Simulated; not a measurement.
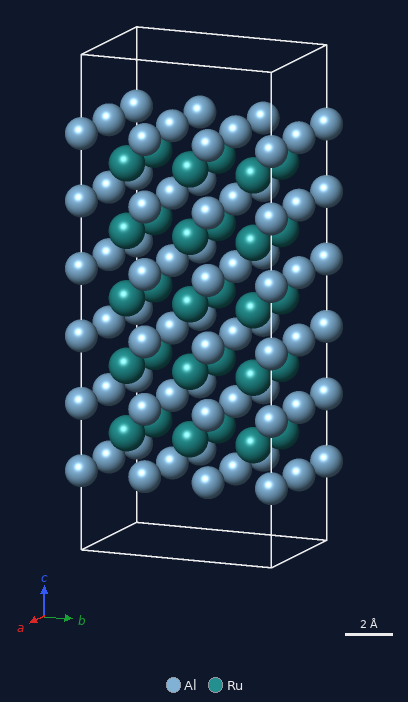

Fig. 1: The structure as given in the input (spheres-only view of the 2 × 3 repeat of the cell, with the vacuum cut short, seen slightly off an axis).

Al$_{6}$Ru$_{5}$: single-point calculation

System: Al$_{6}$Ru$_{5}$ (slab, 11 atoms in the cell).
Method: DFT, r2SCAN, plane waves, PAW, no spin polarisation.

The structure derives from an entry of the Crystallography Open Database. Figures and captions count atoms from 1; the log counts them from 0 in places.

**The input**
```yaml
crystal:
  lattice:
    - [2.9826244061, 0.0, 0.0]
    - [0.0, 2.9826244061, 0.0]
    - [0.0, 0.0, 29.9131220306]
  atoms:
    - { symbol: Al, position: [0.0, 0.0, 0.2507260858] }
    - { symbol: Ru, position: [0.5, 0.5, 0.3005808686] }
    - { symbol: Al, position: [0.0, 0.0, 0.3504356515] }
    - { symbol: Ru, position: [0.5, 0.5, 0.4002904343] }
    - { symbol: Al, position: [0.0, 0.0, 0.4501452172] }
    - { symbol: Ru, position: [0.5, 0.5, 0.5] }
    - { symbol: Al, position: [0.0, 0.0, 0.5498547828] }
    - { symbol: Ru, position: [0.5, 0.5, 0.5997095657] }
    - { symbol: Al, position: [0.0, 0.0, 0.6495643485] }
    - { symbol: Ru, position: [0.5, 0.5, 0.6994191314] }
    - { symbol: Al, position: [0.0, 0.0, 0.7492739142] }
basis:
  ecutwfc: 500
kpoints:
  mp_grid: { grid: [18, 18, 1] }
hamiltonian:
  xc: r2scan
scf:
  occupations: { method: gaussian, width: 0.1 }
  n_extra_bands: 2
output:
  forces: true
  eigenvalues: true
  stress: true
efield:
  axis: 3
  dipole_correction: true
  ramp_width: 0.04
```

Hardware: 1 thread of Intel Xeon @ 2.50GHz (Skylake/Cascade Lake), 189 GiB of memory available, shared host.

Launched with:
```bash
dft run input.yaml --threads 1 --pin off --max-ram 2560MiB --backend cpu --events-out ev --progress --plain --runs-dir out
```

**Output**
```
scf.n_extra_bands = 2 over 49 filled bands (N_el = 98.0): the run solves 51 bands
Engine: dft, x86_64-unknown-linux-gnu
Pseudopotentials: kind: paw
Pseudopotential: Al, paw, valence charge 3, recommended cutoff 500 eV (meta_gga), Al.paw
Pseudopotential: Ru, paw, valence charge 16, recommended cutoff 500 eV (meta_gga), Ru.paw
Functional definition: r2SCAN
  parameter k0 = 0.174
  parameter k1 = 0.065
  parameter a1 = 4.9479
  exchange = r2scan_x(k0 = k0, k1 = k1, a1 = a1)
  correlation = r2scan_c
Crystal: 11 atoms, lattice volume = 266.109 Å³
Basis set: ecut = 500 eV, 6821 PW (Γ), exchange–correlation on 96×96×900 points (64 copies of the dense FFT grid, shifted against one another)
Bands: 51, of which v1, the nominal top of the filled ones, is band 49 counted from 1 (48 counted from 0)
Symmetry: 8 space group operations
k-points: 55 of 324
Non-local potential: Al, projectors of the file, l = 0: 2, l = 1: 2, l = 2: 1
Non-local potential: Ru, projectors of the file, l = 0: 3, l = 1: 2, l = 2: 2, l = 3: 1
PAW form: soft (Blöchl's): semilocal exchange-correlation on the pseudo side does not see the compensation charge
PAW frozen core: Al, regenerated for the run's functional (the file was generated under x = pbe(κ = 0.804, μ = 0.2195149727645171), c = pbe(β = 0.06672455060314922))
PAW frozen core: Ru, regenerated for the run's functional (the file was generated under x = pbe(κ = 0.804, μ = 0.2195149727645171), c = pbe(β = 0.06672455060314922))
PAW one-centre angular grid: Al, 302 points (default); XC on 160 Gauss nodes
PAW one-centre angular grid: Ru, 590 points (default); XC on 160 Gauss nodes
Initial density: superposition of atomic densities (neutral atoms: chi_scale 0, normalization atom), corrected by the library's trained network
Initial wavefunctions: pseudopotential atomic-orbital guess
Functional: x = r2scan, c = r2scan; τ floored in thin density (d = 2e-4 eV/Å³)
SCF iter   1: F=—  HF=-32701.901857 eV  |F-HF|=—  |Δ(HF+E_count)|=         —  Δρ=9.65e-3  dr2=1.06e0  dr2_τ=1.35e-1  ethr=1.77e-3  p=0.000 e·Å  D=2.53e-13 V/Å  ΔV_dip=-0.00 eV  dr2_dipole=3.67e-7  V_vac-E_F(+/−)=3.74/3.74 eV  ⟨swp⟩=7.9  Hψ=14040  notcnv=0
efield: sawtooth ramp at fractional position 0.9800 (placed from the atoms, in the widest stretch of the axis that holds none; the zero of the levels goes with the place), width 0.0400; the density the first Hamiltonian is built on has a dipole p = 0.000 e·Å; the dipole correction subtracts the counter field D = 2.53e-13 V/Å, which shifts the + side's vacuum level by -0.00 eV against the − side's; the planar-averaged density in the ramp window peaks in size at 9.5e-5 e/Å³
preconditioner: auto → LDOS  [metal: Δε(μ)=0.010 eV  Ē_g=3.799 eV  σ=0.100 eV  W_gap=0.06  n_scr=56 (ndim 8)  ℏωp=17.3 eV  f_vac=0.384  D(μ)=6.29/eV (n_scr^D=18)  β→1.0]
SCF iter   2: F=—  HF=-32701.973161 eV  |F-HF|=—  |Δ(HF+E_count)|=   7.13e-2  Δρ=4.47e-3  dr2=3.07e-1  dr2_τ=2.35e-2  ethr=1.08e-3  p=-0.000 e·Å  D=-2.13e-5 V/Å  ΔV_dip=0.00 eV  dr2_dipole=7.35e-6  V_vac-E_F(+/−)=2.86/2.86 eV  ⟨swp⟩=1.7  Hψ=3805  notcnv=0  defer=10
SCF iter   3: F=—  HF=-32701.952953 eV  |F-HF|=—  |Δ(HF+E_count)|=   2.02e-2  Δρ=8.71e-4  dr2=1.05e-2  dr2_τ=3.49e-4  ethr=3.13e-4  p=-0.000 e·Å  D=-1.94e-5 V/Å  ΔV_dip=0.00 eV  dr2_dipole=1.55e-6  V_vac-E_F(+/−)=3.17/3.17 eV  ⟨swp⟩=2.0  Hψ=4169  notcnv=0  defer=8
SCF iter   4: F=—  HF=-32701.953452 eV  |F-HF|=—  |Δ(HF+E_count)|=   4.99e-4  Δρ=3.00e-4  dr2=5.76e-4  dr2_τ=3.25e-5  ethr=1.07e-5  p=0.000 e·Å  D=1.00e-5 V/Å  ΔV_dip=-0.00 eV  dr2_dipole=1.41e-9  V_vac-E_F(+/−)=3.15/3.15 eV  ⟨swp⟩=2.1  Hψ=4151  notcnv=0  defer=8
SCF iter   5: F=—  HF=-32701.953422 eV  |F-HF|=—  |Δ(HF+E_count)|=   2.93e-5  Δρ=8.31e-5  dr2=6.62e-5  dr2_τ=3.17e-6  ethr=5.88e-7  p=0.000 e·Å  D=1.81e-6 V/Å  ΔV_dip=-0.00 eV  dr2_dipole=2.29e-9  V_vac-E_F(+/−)=3.16/3.16 eV  ⟨swp⟩=2.1  Hψ=4351  notcnv=0  defer=8
SCF iter   6: F=—  HF=-32701.953399 eV  |F-HF|=—  |Δ(HF+E_count)|=   2.31e-5  Δρ=3.69e-5  dr2=1.29e-5  dr2_τ=5.19e-7  ethr=6.76e-8  p=0.000 e·Å  D=1.37e-6 V/Å  ΔV_dip=-0.00 eV  dr2_dipole=7.07e-15  V_vac-E_F(+/−)=3.17/3.17 eV  ⟨swp⟩=3.1  Hψ=5753  notcnv=0  defer=8
SCF iter   7: F=—  HF=-32701.953398 eV  |F-HF|=—  |Δ(HF+E_count)|=   1.11e-6  Δρ=1.14e-5  dr2=8.59e-7  dr2_τ=4.20e-8  ethr=1.32e-8  p=0.000 e·Å  D=1.59e-6 V/Å  ΔV_dip=-0.00 eV  dr2_dipole=3.27e-10  V_vac-E_F(+/−)=3.17/3.17 eV  ⟨swp⟩=2.3  Hψ=4523  notcnv=0  defer=8
SCF iter   8: F=-32701.953398 eV  HF=-32701.953398 eV  |F-HF|=4.75e-8  |Δ(HF+E_count)|=   1.67e-7  Δρ=3.80e-6  dr2=7.84e-8  dr2_τ=5.37e-9  ethr=1.02e-10  p=0.000 e·Å  D=9.15e-7 V/Å  ΔV_dip=-0.00 eV  dr2_dipole=3.71e-10  V_vac-E_F(+/−)=3.17/3.17 eV  ⟨swp⟩=7.7  Hψ=14288  notcnv=0
SCF 1 converged in 8 iterations: F = -32701.953398 eV  dr2 = 7.84e-8
  greatest PAW one-centre occupation: 0.998 electrons in one spin orbital (limit 2), on the Ru atom at site 9 (counted from 0), in its partial waves of l = 1
SCF converged after 8 iterations
Free energy (F): -32701.953398 eV
Harris-Foulkes:  -32701.953398 eV  (|F-HF|=4.75e-8)
Internal energy: -32701.921119 eV  (E = F + TS)
E sigma→0 (E₀):  -32701.937259 eV
Entropy (-TS):   -0.032279 eV (-2.934 meV/atom)
Fermi energy:    7.259730 eV
Dipole field:    D = -0.000022 V/Å  (p = -0.000032 e·Å, saw-weighted, corrected)
Work function:   Φ+ = 3.1692 eV   Φ− = 3.1686 eV
Levels:          The Fermi level and band energies are counted from a zero that moves with the ramp; work functions are not
--- Per-component energies (eV) ---
  E_band       = -1504.452363
  E_kinetic    = 2736.400063
  E_local      = -125596.462366  (includes V_loc(G=0)·N_el)
  E_nonlocal   = 1779.334599
  E_hartree    = 61088.885371
  E_xc         = -1148.568442
  E_vxc        = -1534.623720  (∫ρ·V_xc dr)
  E_paw        = -20239.174930  (= ΣΔE_a)
  E_vpaw       = -1171.106865  (= ΣTr[D̂ρ^β])
  E_aug_tail   = 0.000460  (compensation charges beyond the density's cutoff)
  E_vtau       = 104.290399  (kinetic-family band-sum trace: ∫τ·v_τ [+ j·A + Jᵃ·Aᵃ] dr)
  E_efield     = 0.000000  (sawtooth field / dipole correction)
  E_vefield    = 0.000000  (∫n·V_field dr)
  E_ewald      = 48679.579551
  E_core_change = -1.915426  (= ΣΔE_core)
  E_smearing   = -0.032279  (= −TS)
  E_closure    = 0.000000  (closes the sum)
  Σ components = -32701.953398   (vs F -32701.953398, Δ=0.00e0)
--- Forces (eV/Å), atoms counted from 1 ---
  atom   1  Al    -0.00000000     0.00000000     1.67039392
  atom   2  Ru    -0.00000000     0.00000000    -1.75234726
  atom   3  Al     0.00000000     0.00000000     0.05955495
  atom   4  Ru     0.00000000     0.00000000     0.06862799
  atom   5  Al    -0.00000000     0.00000000    -0.04644259
  atom   6  Ru     0.00000000     0.00000000    -0.00000043
  atom   7  Al     0.00000000     0.00000000     0.04644254
  atom   8  Ru    -0.00000000     0.00000000    -0.06862573
  atom   9  Al    -0.00000000     0.00000000    -0.05955281
  atom  10  Ru     0.00000000     0.00000000     1.75234987
  atom  11  Al     0.00000000     0.00000000    -1.67039487
  max |Σ_I F_I| component: 5.60e-6 eV/Å
--- Stress (GPa, compression-positive) ---
       -0.988641       0.000000      -0.000000
        0.000000      -0.988641       0.000000
       -0.000000       0.000000      -2.894443
  P = ⅓ Tr σ = -1.6239 GPa (-16.239 kbar)
--- Band table (eV; the first three rows and the last of 55) ---
  k-point 0: bands = ["-66.7507", "-66.7507", "-66.6464", "-66.6154", "-66.6140", "-36.0844", "-36.0779", "-35.9927", "-35.9173", "-35.9173", "-35.9173", "-35.9173", "-35.8849", "-35.8283", "-35.8067", "-35.8067", "-35.7839", "-35.7839", "-35.7816", "-35.7816", "-2.8443", "-2.5486", "-1.9604", "-1.1488", "-0.1799", "1.0220", "1.7868", "2.7645", "3.3440", "3.5646", "3.5910", "3.5995", "3.6588", "3.8608", "4.1217", "4.3413", "5.6313", "5.6313", "5.8611", "5.8611", "6.2652", "6.2652", "6.7841", "6.7841", "7.2433", "7.2433", "7.3489", "7.3531", "7.3866", "7.3928", "7.5022"]
  k-point 1: bands = ["-66.7501", "-66.7501", "-66.6459", "-66.6149", "-66.6135", "-36.0836", "-36.0771", "-35.9919", "-35.9244", "-35.9244", "-35.9167", "-35.9166", "-35.8842", "-35.8276", "-35.8138", "-35.8061", "-35.7910", "-35.7886", "-35.7833", "-35.7810", "-2.7815", "-2.4868", "-1.9012", "-1.0942", "-0.1334", "1.0374", "1.8383", "2.7900", "3.3683", "3.5867", "3.6170", "3.6241", "3.6817", "3.8842", "4.1474", "4.3722", "5.6033", "5.6437", "5.7926", "5.8729", "6.1710", "6.2756", "6.6880", "6.7917", "7.1573", "7.2404", "7.3101", "7.3291", "7.4171", "7.4195", "7.4310"]
  k-point 2: bands = ["-66.7486", "-66.7486", "-66.6443", "-66.6133", "-66.6119", "-36.0811", "-36.0747", "-35.9895", "-35.9449", "-35.9449", "-35.9148", "-35.9148", "-35.8821", "-35.8344", "-35.8258", "-35.8114", "-35.8088", "-35.8043", "-35.7815", "-35.7792", "-2.5946", "-2.3034", "-1.7256", "-0.9333", "0.0007", "1.0762", "1.9895", "2.8672", "3.4344", "3.6446", "3.6827", "3.6927", "3.7489", "3.9521", "4.2221", "4.4621", "5.5308", "5.6298", "5.6796", "5.9070", "5.9491", "6.3053", "6.4438", "6.8100", "6.9287", "7.0954", "7.1007", "7.2408", "7.2922", "7.3497", "7.4309"]
  k-point 54: bands = ["-66.7147", "-66.7147", "-66.6104", "-66.5795", "-66.5782", "-36.1212", "-36.1212", "-36.1212", "-36.1212", "-36.0306", "-36.0254", "-36.0110", "-36.0110", "-35.9871", "-35.9871", "-35.9835", "-35.9835", "-35.9403", "-35.8374", "-35.7850", "0.9424", "1.0755", "1.3818", "1.7851", "2.1531", "2.4034", "2.4034", "2.6968", "2.6968", "3.2462", "3.2462", "4.0202", "4.0202", "4.2991", "4.8834", "4.9405", "4.9405", "5.8532", "5.8939", "5.8939", "7.1073", "7.1618", "7.1618", "8.3866", "8.3923", "8.3923", "8.9377", "8.9381", "9.0282", "9.0723", "9.0991"]
```

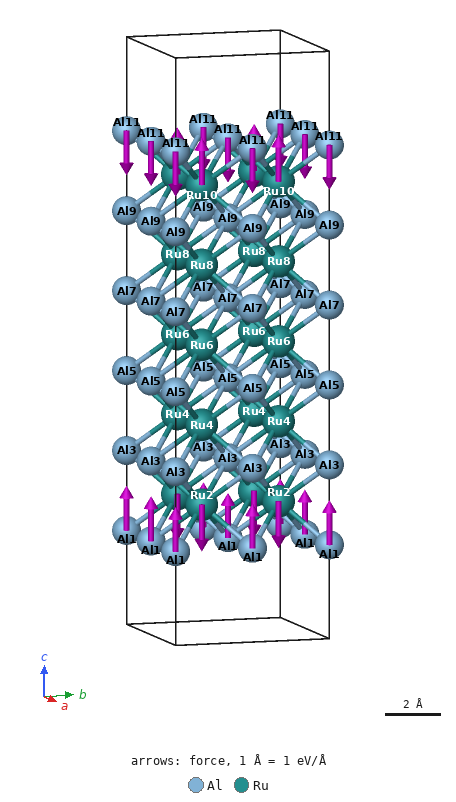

Fig. 2: Forces on the atoms as pink arrows (ball-and-stick view of the 2 × 2 repeat of the cell, with the vacuum cut short, seen slightly off an axis; atoms are numbered from 1 in the order of the input); the smallest are left out. The largest act on Ru2, Ru10 (1.75 eV/Å); Al1, Al11 (1.67 eV/Å). The geometry is not a stationary point of this energy.

**Key numbers**

| quantity | value |
| --- | --- |
| outcome | converged |
| electrons treated | 98 |
| free energy | −32701.9534 eV |
| Fermi energy | 7.260 eV |
| gap on the k-point mesh | none (metallic) |
| largest force (length of the vector) | 1.752 eV/Å |
| wall time | 5.4 min |
| peak memory | 1.3 GiB |

**Remarks**

Settings chosen away from the usual ones: kpoints.mp_grid.grid set to [18, 18, 1] (from [12, 12, 1]); scf.n_extra_bands set to 2.
